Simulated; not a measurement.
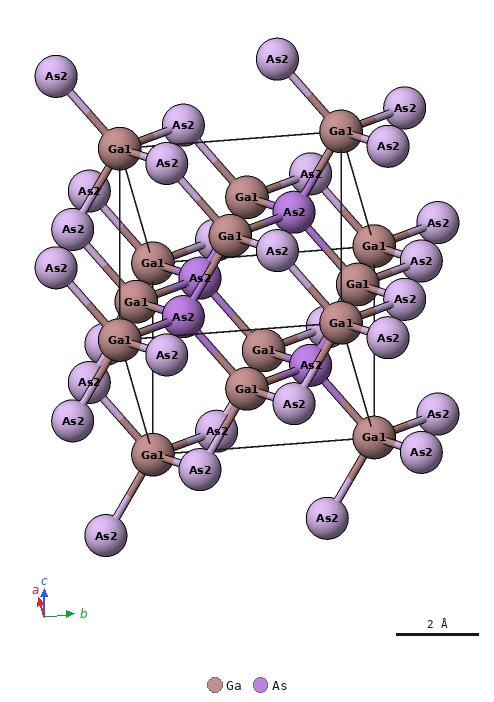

Fig. 1: The input geometry (ball-and-stick view of the cell 4 times as large as that of the calculation, set on its symmetry axes, seen at an oblique angle; neighbours outside the cell are drawn fainter; atoms are numbered from 1 in the order of the input). Near neighbours in the crystal (not all of them lie inside the picture): Ga has 4 As at 2.39 Å; As has 4 Ga at 2.39 Å.

Single-point calculation, with input and output: GaAs

- system: GaAs (F-43m, 2 atoms in the cell)
- method: DFT, PBE, plane waves, PAW, no spin polarisation

The structure derives from an entry of the Crystallography Open Database. The geometry comes from this level: r2SCAN (a point of a series of volumes). It belongs to a series of runs on one base structure; here: volume -8%. Figures and captions count atoms from 1; the log counts them from 0 in places.

### The input
```yaml
crystal:
  lattice:
    - [0.0, 2.7554250567, 2.7554250567]
    - [2.7554250567, 0.0, 2.7554250567]
    - [2.7554250567, 2.7554250567, 0.0]
  atoms:
    - { symbol: Ga, position: [0.0, 0.0, 0.0] }
    - { symbol: As, position: [0.25, 0.25, 0.25] }
kpoints:
  mp_grid: { grid: [4, 4, 4] }
hamiltonian:
  xc: pbe
scf:
  occupations: { method: fermi_dirac, width: 0.02 }
  n_extra_bands: 4
output:
  forces: true
  stress: true
  eigenvalues: true
basis:
  ecutwfc: 260
```

Hardware: 2 threads of Intel Xeon @ 2.50GHz (Skylake/Cascade Lake), 16 GiB of memory available, shared host.

Launch command:
```bash
dft run input.yaml --threads 2 --pin off --max-ram 3686MiB --backend cpu --events-out ev --progress --plain --runs-dir out
```

### Output
```
Warning: basis.ecutwfc = 260 eV is below the records' recommended 420 eV, and the density's cutoff is lower with it unless basis.ecutrho_ratio is high enough to keep the records' density cutoff: compare with a run at a higher cutoff
scf.n_extra_bands = 4 over 14 filled bands (N_el = 28.0): the run solves 18 bands
Engine: dft, x86_64-unknown-linux-gnu
Pseudopotentials: kind: paw
Pseudopotential: Ga, paw, valence charge 13, recommended cutoff 420 eV (normal), Ga.paw
Pseudopotential: As, paw, valence charge 15, recommended cutoff 420 eV (normal), As.paw
Functional definition: PBE
  parameter kappa = 0.804
  parameter beta = 0.06672455060314922
  exchange = pbe_x(kappa = kappa, mu = beta*pi^2/3)
  correlation = pbe_c(beta = beta)
Crystal: 2 atoms, lattice volume = 41.840 Å³
Basis set: ecut = 260 eV, 411 PW (Γ), exchange–correlation on 48×48×48 points (8 copies of the dense FFT grid, shifted against one another)
Bands: 18, of which v1, the nominal top of the filled ones, is band 14 counted from 1 (13 counted from 0)
Symmetry: 24 space group operations
Space group: F-43m (ITA 216), of the structure as read, at distance tolerance 3.5e-5 Å
k-points: 8 of 64 (time reversal used)
Non-local potential: Ga, projectors of the file, l = 0: 2, l = 1: 2, l = 2: 3, l = 3: 1
Non-local potential: As, projectors of the file, l = 0: 2, l = 1: 2, l = 2: 3, l = 3: 1
PAW form: soft (Blöchl's): semilocal exchange-correlation on the pseudo side does not see the compensation charge
PAW one-centre angular grid: Ga, 590 points (default); XC on 64 Gauss nodes
PAW one-centre angular grid: As, 590 points (default); XC on 64 Gauss nodes
Initial density: superposition of atomic densities (neutral atoms: chi_scale 0, normalization atom), corrected by the library's trained network
Initial wavefunctions: pseudopotential atomic-orbital guess
Functional: x = pbe(κ = 0.804, μ = 0.2195149727645171), c = pbe(β = 0.06672455060314922)
SCF iter   1: F=—  HF=-8638.395184 eV  |F-HF|=—  |Δ(HF+E_count)|=         —  Δρ=4.52e-3  dr2=3.41e-3  ethr=1.77e-3  ⟨swp⟩=5.0  Hψ=606  notcnv=0
preconditioner: auto → none  [insulator: Δε(μ)=1.058 eV  Ē_g=15.804 eV  σ=0.020 eV  W_gap=1.00  n_scr=14 (ndim 8)  ℏωp=24.4 eV  f_vac=0.069  D(μ)=0.00/eV (n_scr^D=0)  ε∞_Penn≈3.4]
SCF iter   2: F=—  HF=-8638.275056 eV  |F-HF|=—  |Δ(HF+E_count)|=   1.20e-1  Δρ=1.05e-2  dr2=2.56e-2  ethr=1.22e-5  ⟨swp⟩=3.8  Hψ=460  notcnv=0
SCF iter   3: F=—  HF=-8638.269340 eV  |F-HF|=—  |Δ(HF+E_count)|=   5.72e-3  Δρ=2.58e-3  dr2=1.62e-3  ethr=1.22e-5  ⟨swp⟩=2.1  Hψ=292  notcnv=0
SCF iter   4: F=—  HF=-8638.268640 eV  |F-HF|=—  |Δ(HF+E_count)|=   7.00e-4  Δρ=9.07e-4  dr2=4.00e-4  ethr=5.79e-6  ⟨swp⟩=2.0  Hψ=248  notcnv=0
SCF iter   5: F=—  HF=-8638.268463 eV  |F-HF|=—  |Δ(HF+E_count)|=   1.77e-4  Δρ=1.68e-4  dr2=8.02e-6  ethr=1.43e-6  ⟨swp⟩=2.0  Hψ=256  notcnv=0
SCF iter   6: F=—  HF=-8638.268459 eV  |F-HF|=—  |Δ(HF+E_count)|=   4.37e-6  Δρ=1.37e-5  dr2=3.41e-8  ethr=3.57e-10  ⟨swp⟩=3.0  Hψ=606  notcnv=0
SCF iter   7: F=-8638.268459 eV  HF=-8638.268459 eV  |F-HF|=1.58e-9  |Δ(HF+E_count)|=   2.02e-8  Δρ=3.10e-6  dr2=1.92e-9  ethr=1.22e-10  ⟨swp⟩=1.0  Hψ=443  notcnv=0
SCF 1 converged in 7 iterations: F = -8638.268459 eV  dr2 = 1.92e-9
  greatest PAW one-centre occupation: 0.999 electrons in one spin orbital (limit 2), on the As atom at site 1 (counted from 0), in its partial waves of l = 2
SCF converged after 7 iterations
Free energy (F): -8638.268459 eV
Harris-Foulkes:  -8638.268459 eV  (|F-HF|=1.58e-9)
Internal energy: -8638.268459 eV  (E = F + TS)
E sigma→0 (E₀):  -8638.268459 eV
Fermi energy:    9.830814 eV
--- Per-component energies (eV) ---
  E_band       = -299.298184
  E_kinetic    = 222.432524
  E_local      = -3812.421160  (includes V_loc(G=0)·N_el)
  E_nonlocal   = -224.592673
  E_hartree    = 1938.547825
  E_xc         = -149.296725
  E_vxc        = -138.631337  (∫ρ·V_xc dr)
  E_paw        = -3844.233465  (= ΣΔE_a)
  E_vpaw       = -223.159095  (= ΣTr[D̂ρ^β])
  E_aug_tail   = -0.021737  (compensation charges beyond the density's cutoff)
  E_ewald      = -2768.683048
  E_smearing   = -0.000000  (= −TS)
  E_closure    = 0.000000  (closes the sum)
  Σ components = -8638.268459   (vs F -8638.268459, Δ=0.00e0)
--- Forces (eV/Å), atoms counted from 1 ---
  atom   1  Ga     0.00000000     0.00000000     0.00000000
  atom   2  As    -0.00000000     0.00000000     0.00000000
  max |Σ_I F_I| component: 2.41e-16 eV/Å
--- Stress (GPa, compression-positive) ---
       11.674364      -0.000000      -0.000000
       -0.000000      11.674364       0.000000
       -0.000000       0.000000      11.674364
  P = ⅓ Tr σ = 11.6744 GPa (116.744 kbar)
--- Band table (eV; the first three rows and the last of 8) ---
  k-point 0: bands = ["-26.5423", "-26.5423", "-26.5423", "-26.5419", "-26.5419", "-6.4215", "-6.4215", "-6.4215", "-6.3528", "-6.3528", "-4.0269", "9.2938", "9.2938", "9.2938", "10.3459", "13.0393", "13.0393", "13.0393"]
  k-point 1: bands = ["-26.5399", "-26.5399", "-26.5361", "-26.5198", "-26.5198", "-6.4498", "-6.4020", "-6.4020", "-6.3116", "-6.3116", "-3.2679", "4.9630", "8.5341", "8.5341", "10.9725", "13.9840", "13.9840", "15.6388"]
  k-point 2: bands = ["-26.5401", "-26.5401", "-26.5313", "-26.5213", "-26.5213", "-6.4752", "-6.3733", "-6.3733", "-6.3333", "-6.3333", "-2.0509", "2.1912", "8.0287", "8.0287", "10.4950", "13.9739", "13.9739", "17.1078"]
  k-point 7: bands = ["-26.5413", "-26.5395", "-26.5387", "-26.5294", "-26.5275", "-6.5113", "-6.3799", "-6.3712", "-6.3398", "-6.3265", "-1.1307", "2.2933", "5.3650", "5.5619", "14.0887", "14.2702", "14.9457", "15.4370"]
```

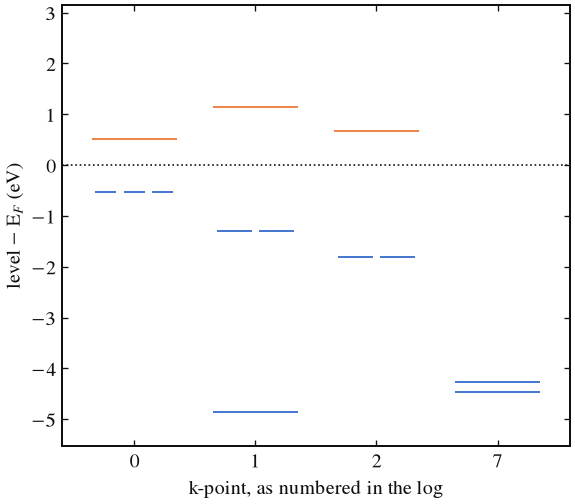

Fig. 2: Kohn–Sham levels near the Fermi level (dotted) at the few k-points that the log prints; levels within 0.02 eV of each other stand side by side. Among these points the highest filled and lowest empty levels are 1.05 eV apart, which is the gap on the mesh.

### Summary

| quantity | value |
| --- | --- |
| outcome | converged |
| space group (tolerance 0.01 Å) | F-43m (216) |
| electrons treated | 28 |
| free energy | −8638.2685 eV |
| Fermi energy | 9.831 eV |
| gap on the k-point mesh | 1.05 eV |
| pressure | 11.67 GPa |
| largest force (length of the vector) | under 0.001 eV/Å |
| wall time | 0.51 s (CPU time 0.83 s) |
| peak memory | 0.33 GiB |

### Remarks

Warnings of the run: the cutoff is below the recommended one.
